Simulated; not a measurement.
# Geometry relaxation of SiC (part 1 of 2)

SiC (Cmc2₁, 12 atoms in the cell), computed with DFT r2SCAN, scalar-relativistic, plane waves, PAW, no spin polarisation.

The structure derives from an entry of the Crystallography Open Database.

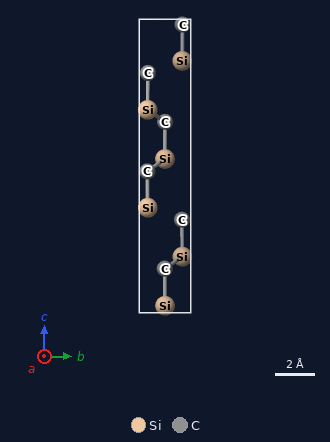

The structure as given in the input (ball-and-stick view of the cell of the calculation, along the a axis). An atom can appear more than once, as a periodic image. Near neighbours in the periodic cell (some may lie outside the picture): Si has 4 C at 1.87 to 1.92 Å; C has 4 Si at 1.87 to 1.92 Å.

Results in brief:

| quantity | value |
| --- | --- |
| outcome | converged |
| space group (tolerance 0.01 Å) | Cmc2₁ (36) → P6₃mc (186) |
| electrons treated | 48 |
| free energy | −5348.0031 eV |
| Fermi energy | 10.616 eV |
| gap on the k-point mesh | 2.39 eV |
| pressure | −0.06 GPa |
| final volume | 124.02 Å³ |
| largest force (length of the vector) at the end | 0.027 eV/Å |
| final cell | a = 3.079 Å, b = 3.079 Å, c = 15.107 Å, α = 90.00°, β = 90.00°, γ = 120.01° |
| hardware | 2 threads of Oxide Virtual Turin-like (Zen 5), 32 GiB of memory available, shared host |
| wall time | 73 s (CPU time 2.4 min) |
| peak memory | 0.74 GiB |

The input:
```yaml
crystal:
  lattice:
    - [1.5389, -2.6675, 0.0]
    - [1.5389, 2.6675, 0.0]
    - [0.0, 0.0, 15.1219]
  atoms:
    - { symbol: Si, position: [0.1673, 0.8327, 0.858] }
    - { symbol: Si, position: [0.8327, 0.1673, 0.358] }
    - { symbol: Si, position: [0.5007, 0.4993, 0.5241] }
    - { symbol: Si, position: [0.4993, 0.5007, 0.0241] }
    - { symbol: Si, position: [0.8357, 0.1643, 0.69124] }
    - { symbol: Si, position: [0.1643, 0.8357, 0.19124] }
    - { symbol: C, position: [0.496, 0.504, 0.6503] }
    - { symbol: C, position: [0.504, 0.496, 0.1503] }
    - { symbol: C, position: [0.16, 0.84, 0.9817] }
    - { symbol: C, position: [0.84, 0.16, 0.4817] }
    - { symbol: C, position: [0.829, 0.171, 0.8168] }
    - { symbol: C, position: [0.171, 0.829, 0.3168] }
basis:
  ecutwfc: 500
kpoints:
  mp_grid: { grid: [8, 8, 2] }
hamiltonian:
  xc: r2scan
scf:
  occupations: { method: gaussian, width: 0.1 }
output:
  forces: true
  stress: true
  eigenvalues: true
relax:
  adjacent_minimum: "off"
  f_tol: 0.05
  max_steps: 80
  cell: { stress_tol: 0.5 }
```

Command:
```bash
dft run input.yaml --threads 2 --pin off --max-ram 5120MiB --backend cpu --events-out ev --progress --plain --runs-dir out
```

Output:
```
Engine: dft, x86_64-unknown-linux-gnu
Pseudopotentials: kind: paw
Pseudopotential: Si, paw, valence charge 4, recommended cutoff 500 eV (meta_gga), Si.paw
Pseudopotential: C, paw, valence charge 4, recommended cutoff 500 eV (meta_gga), C.paw
Functional definition: r2SCAN
  parameter k0 = 0.174
  parameter k1 = 0.065
  parameter a1 = 4.9479
  exchange = r2scan_x(k0 = k0, k1 = k1, a1 = a1)
  correlation = r2scan_c
Crystal: 12 atoms, lattice volume = 124.151 Å³
Basis set: ecut = 500 eV, 3199 PW (Γ), exchange–correlation on 96×96×480 points (64 copies of the dense FFT grid, shifted against one another)
Bands: 36, of which v1, the nominal top of the filled ones, is band 24 counted from 1 (23 counted from 0)
Symmetry: 4 space group operations
Space group: Cmc21 (ITA 36), of the structure as read, at distance tolerance 5.0e-5 Å
k-points: 42 of 128
Non-local potential: Si, projectors of the file, l = 0: 2, l = 1: 2, l = 2: 2
Non-local potential: C, projectors of the file, l = 0: 2, l = 1: 2, l = 2: 1
PAW form: soft (Blöchl's): semilocal exchange-correlation on the pseudo side does not see the compensation charge
PAW frozen core: Si, regenerated for the run's functional (the file was generated under x = pbe(κ = 0.804, μ = 0.2195149727645171), c = pbe(β = 0.06672455060314922))
PAW frozen core: C, regenerated for the run's functional (the file was generated under x = pbe(κ = 0.804, μ = 0.2195149727645171), c = pbe(β = 0.06672455060314922))
PAW one-centre angular grid: Si, 302 points (default); XC on 160 Gauss nodes
PAW one-centre angular grid: C, 302 points (default); XC on 239 of its mesh's 2573 points in the sphere
Initial density: superposition of atomic densities (neutral atoms: chi_scale 0, normalization atom), corrected by the library's trained network
Initial wavefunctions: pseudopotential atomic-orbital guess
Functional: x = r2scan, c = r2scan; τ floored in thin density (d = 2e-4 eV/Å³)
SCF iter   1: F=—  HF=-5347.668146 eV  |F-HF|=—  |Δ(HF+E_count)|=         —  Δρ=5.82e-3  dr2=2.77e-2  dr2_τ=1.16e0  ethr=1.77e-3  ⟨swp⟩=6.9  Hψ=8027  notcnv=0  defer=17
preconditioner: auto → none  [insulator: Δε(μ)=2.181 eV  Ē_g=12.782 eV  σ=0.100 eV  W_gap=1.00  n_scr=10 (ndim 8)  ℏωp=23.1 eV  f_vac=0.000  D(μ)=0.00/eV (n_scr^D=0)  ε∞_Penn≈4.3]
SCF iter   2: F=—  HF=-5347.933723 eV  |F-HF|=—  |Δ(HF+E_count)|=   2.66e-1  Δρ=4.04e-3  dr2=1.11e-2  dr2_τ=2.17e-4  ethr=5.78e-5  ⟨swp⟩=2.0  Hψ=3069  notcnv=0  defer=291
SCF iter   3: F=—  HF=-5347.935139 eV  |F-HF|=—  |Δ(HF+E_count)|=   1.42e-3  Δρ=1.57e-3  dr2=8.06e-3  dr2_τ=1.87e-4  ethr=2.32e-5  ⟨swp⟩=2.0  Hψ=2183  notcnv=0  defer=291
SCF iter   4: F=—  HF=-5347.933780 eV  |F-HF|=—  |Δ(HF+E_count)|=   1.36e-3  Δρ=5.32e-4  dr2=1.01e-3  dr2_τ=2.71e-5  ethr=1.68e-5  ⟨swp⟩=2.1  Hψ=1886  notcnv=0  defer=291
SCF iter   5: F=—  HF=-5347.933597 eV  |F-HF|=—  |Δ(HF+E_count)|=   1.84e-4  Δρ=1.39e-4  dr2=1.90e-5  dr2_τ=3.30e-6  ethr=2.10e-6  ⟨swp⟩=2.1  Hψ=1884  notcnv=0  defer=291
SCF iter   6: F=—  HF=-5347.933548 eV  |F-HF|=—  |Δ(HF+E_count)|=   4.85e-5  Δρ=4.71e-5  dr2=1.33e-6  dr2_τ=6.45e-8  ethr=3.96e-8  ⟨swp⟩=2.0  Hψ=2330  notcnv=0  defer=291
SCF iter   7: F=—  HF=-5347.933549 eV  |F-HF|=—  |Δ(HF+E_count)|=   8.37e-7  Δρ=1.74e-5  dr2=8.27e-7  dr2_τ=1.14e-8  ethr=2.76e-9  ⟨swp⟩=2.1  Hψ=1986  notcnv=0  defer=291
SCF iter   8: F=-5347.933549 eV  HF=-5347.933549 eV  |F-HF|=1.21e-8  |Δ(HF+E_count)|=   1.03e-7  Δρ=6.60e-6  dr2=2.98e-8  dr2_τ=1.07e-9  ethr=2.08e-10  ⟨swp⟩=10.1  Hψ=8008  notcnv=0
SCF 1 converged in 8 iterations: F = -5347.933549 eV  dr2 = 2.98e-8
  greatest PAW one-centre occupation: 0.659 electrons in one spin orbital (limit 2), on the C atom at site 9 (counted from 0), in its partial waves of l = 0
relax step   1: F+E_penalty+E_count = -5347.93354917 eV  Δ(F+E_penalty+E_count) = +0.000e0 eV  max|allowed force component| = 6.682e-1 eV/Å  Δτ_max = 0.0000 Å  P = -0.133 GPa  Ω = 124.151 Å³  (8 SCF iters, dr2 threshold 1.00e-7 eV, accepted)
Crystal: 12 atoms, lattice volume = 124.082 Å³
Initial density: handed on by an earlier stage of this run
Initial wavefunctions: those handed on with the density
iter 1 solved again at ethr=5.38e-5 eV; its pass at ethr=3.10e-3 eV (dr2=2.58e-2 eV) is discarded
SCF iter   1: F=—  HF=-5347.983628 eV  |F-HF|=—  |Δ(HF+E_count)|=         —  Δρ=4.64e-3  dr2=2.65e-2  dr2_τ=3.51e-2  ethr=5.38e-5  ⟨swp⟩=1.7  Hψ=7280  notcnv=0
preconditioner: auto → none  [insulator: Δε(μ)=2.364 eV  Ē_g=12.785 eV  σ=0.100 eV  W_gap=1.00  n_scr=10 (ndim 8)  ℏωp=23.1 eV  f_vac=0.000  D(μ)=0.00/eV (n_scr^D=0)  ε∞_Penn≈4.3]
SCF iter   2: F=—  HF=-5347.978797 eV  |F-HF|=—  |Δ(HF+E_count)|=   4.83e-3  Δρ=1.92e-3  dr2=5.09e-3  dr2_τ=1.02e-4  ethr=5.38e-5  ⟨swp⟩=2.6  Hψ=2366  notcnv=0
SCF iter   3: F=—  HF=-5347.978906 eV  |F-HF|=—  |Δ(HF+E_count)|=   1.09e-4  Δρ=1.07e-3  dr2=3.18e-3  dr2_τ=6.65e-5  ethr=1.06e-5  ⟨swp⟩=2.5  Hψ=2357  notcnv=0
SCF iter   4: F=—  HF=-5347.978376 eV  |F-HF|=—  |Δ(HF+E_count)|=   5.30e-4  Δρ=4.21e-4  dr2=9.65e-5  dr2_τ=4.49e-6  ethr=6.61e-6  ⟨swp⟩=2.0  Hψ=1888  notcnv=0
SCF iter   5: F=—  HF=-5347.978371 eV  |F-HF|=—  |Δ(HF+E_count)|=   5.65e-6  Δρ=1.11e-4  dr2=1.69e-5  dr2_τ=1.95e-6  ethr=2.01e-7  ⟨swp⟩=2.5  Hψ=2357  notcnv=0
SCF iter   6: F=-5347.978368 eV  HF=-5347.978368 eV  |F-HF|=7.68e-7  |Δ(HF+E_count)|=   2.05e-6  Δρ=1.81e-5  dr2=1.05e-6  dr2_τ=3.24e-8  ethr=2.50e-9  ⟨swp⟩=6.7  Hψ=7975  notcnv=0
SCF 2 converged in 6 iterations: F = -5347.978368 eV  dr2 = 1.05e-6
relax step   2: F+E_penalty+E_count = -5347.97836772 eV  Δ(F+E_penalty+E_count) = -4.482e-2 eV  max|allowed force component| = 3.703e-1 eV/Å  Δτ_max = 0.0401 Å  P = -0.083 GPa  Ω = 124.082 Å³  energy of the carried Pulay correction = +8.926e-6 eV  (6 SCF iters, dr2 threshold 1.20e-6 eV, accepted)
Crystal: 12 atoms, lattice volume = 124.020 Å³
iter 1 solved again at ethr=2.73e-5 eV; its pass at ethr=3.10e-3 eV (dr2=1.31e-2 eV) is discarded
SCF iter   1: F=—  HF=-5348.006244 eV  |F-HF|=—  |Δ(HF+E_count)|=         —  Δρ=3.34e-3  dr2=1.43e-2  dr2_τ=1.12e-2  ethr=2.73e-5  ⟨swp⟩=2.6  Hψ=7449  notcnv=0
preconditioner: auto → none  [insulator: Δε(μ)=2.383 eV  Ē_g=12.791 eV  σ=0.100 eV  W_gap=1.00  n_scr=10 (ndim 8)  ℏωp=23.1 eV  f_vac=0.000  D(μ)=0.00/eV (n_scr^D=0)  ε∞_Penn≈4.3]
SCF iter   2: F=—  HF=-5348.003674 eV  |F-HF|=—  |Δ(HF+E_count)|=   2.57e-3  Δρ=1.32e-3  dr2=3.05e-3  dr2_τ=5.42e-5  ethr=2.73e-5  ⟨swp⟩=2.5  Hψ=2330  notcnv=0
SCF iter   3: F=—  HF=-5348.003494 eV  |F-HF|=—  |Δ(HF+E_count)|=   1.80e-4  Δρ=7.58e-4  dr2=1.83e-3  dr2_τ=3.87e-5  ethr=6.36e-6  ⟨swp⟩=2.5  Hψ=2328  notcnv=0
SCF iter   4: F=—  HF=-5348.003141 eV  |F-HF|=—  |Δ(HF+E_count)|=   3.52e-4  Δρ=2.77e-4  dr2=4.03e-5  dr2_τ=2.09e-6  ethr=3.81e-6  ⟨swp⟩=2.0  Hψ=1883  notcnv=0
SCF iter   5: F=—  HF=-5348.003114 eV  |F-HF|=—  |Δ(HF+E_count)|=   2.77e-5  Δρ=7.83e-5  dr2=7.11e-6  dr2_τ=7.71e-7  ethr=8.40e-8  ⟨swp⟩=2.4  Hψ=2367  notcnv=0
SCF iter   6: F=-5348.003113 eV  HF=-5348.003114 eV  |F-HF|=3.62e-7  |Δ(HF+E_count)|=   1.49e-7  Δρ=1.48e-5  dr2=5.66e-7  dr2_τ=1.88e-8  ethr=2.50e-9  ⟨swp⟩=6.2  Hψ=7792  notcnv=0
the search or the solves at the SCF's close seem to have found levels that the self-consistency loop had missed (the run counts 1). By its estimate they hold under 1e-12 electrons; where the run keeps them, the occupations were computed again with them
SCF 3 converged in 6 iterations: F = -5348.003113 eV  dr2 = 5.66e-7
  greatest PAW one-centre occupation: 0.659 electrons in one spin orbital (limit 2), on the C atom at site 7 (counted from 0), in its partial waves of l = 0
relax step   3: F+E_penalty+E_count = -5348.00311350 eV  Δ(F+E_penalty+E_count) = -2.475e-2 eV  max|allowed force component| = 2.658e-2 eV/Å  Δτ_max = 0.0207 Å  P = -0.060 GPa  Ω = 124.020 Å³  energy of the carried Pulay correction = +1.697e-5 eV  (6 SCF iters, dr2 threshold 1.20e-6 eV, accepted)
Initial wavefunctions: pseudopotential atomic-orbital guess (no wavefunctions were taken with the density)
iter 1 solved again at ethr=1.10e-7 eV; its pass at ethr=3.10e-3 eV (dr2=5.27e-5 eV) is discarded
SCF iter   1: F=—  HF=-5348.003139 eV  |F-HF|=—  |Δ(HF+E_count)|=         —  Δρ=1.49e-5  dr2=5.72e-7  dr2_τ=1.94e-8  ethr=1.10e-7  ⟨swp⟩=3.3  Hψ=12236  notcnv=0
preconditioner: auto → none  [insulator: Δε(μ)=2.387 eV  Ē_g=12.791 eV  σ=0.100 eV  W_gap=1.00  n_scr=10 (ndim 8)  ℏωp=23.1 eV  f_vac=0.000  D(μ)=0.00/eV (n_scr^D=0)  ε∞_Penn≈4.3]
SCF iter   2: F=—  HF=-5348.003093 eV  |F-HF|=—  |Δ(HF+E_count)|=   4.56e-5  Δρ=1.02e-5  dr2=4.37e-7  dr2_τ=1.30e-8  ethr=1.19e-9  ⟨swp⟩=2.7  Hψ=2842  notcnv=0
SCF iter   3: F=—  HF=-5348.003093 eV  |F-HF|=—  |Δ(HF+E_count)|=   9.09e-8  Δρ=5.56e-6  dr2=1.80e-8  dr2_τ=4.34e-10  ethr=9.11e-10  ⟨swp⟩=2.0  Hψ=1900  notcnv=0
SCF iter   4: F=-5348.003093 eV  HF=-5348.003093 eV  |F-HF|=4.03e-10  |Δ(HF+E_count)|=   2.02e-8  Δρ=8.81e-7  dr2=9.30e-10  dr2_τ=1.28e-10  ethr=2.50e-11  ⟨swp⟩=6.8  Hψ=5819  notcnv=0
SCF 4 converged in 4 iterations: F = -5348.003093 eV  dr2 = 9.30e-10
relax step   4: F+E_penalty+E_count = -5348.00309297 eV  Δ(F+E_penalty+E_count) = +2.053e-5 eV  max|allowed force component| = 2.664e-2 eV/Å  Δτ_max = 0.0000 Å  P = -0.060 GPa  Ω = 124.020 Å³  stress off target by 1.18e-1 GPa  SCF on the basis re-selected at this cell (its energy is not comparable with the rows above)  (4 SCF iters)
```

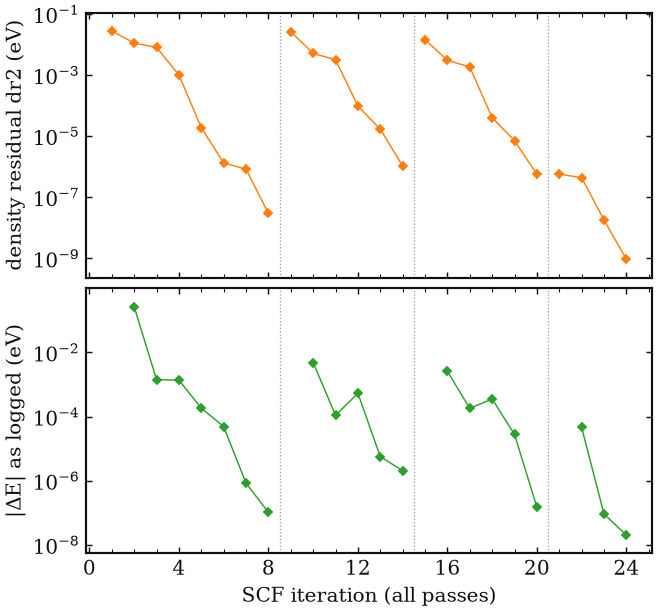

Convergence of the self-consistent field: density residual dr2 and size of the energy change against the SCF iteration. The dotted lines part the SCF passes of the relaxation: geometry steps, rejected trials and re-solves on a re-selected basis. The passes take 8, 6, 6 and 4 iterations.

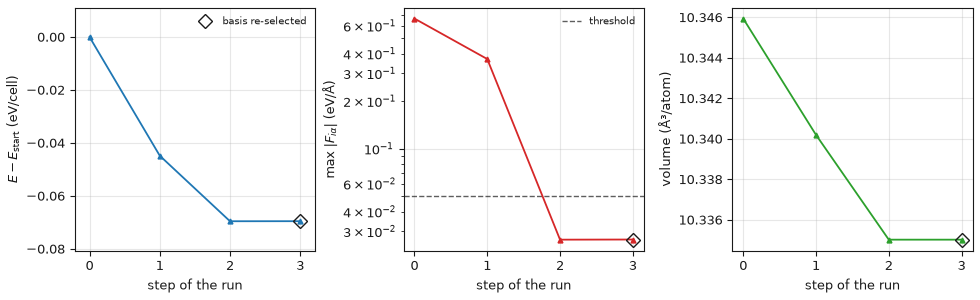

Progress of the relaxation, step by step (the first geometry is step 0 here and step 1 in the log).
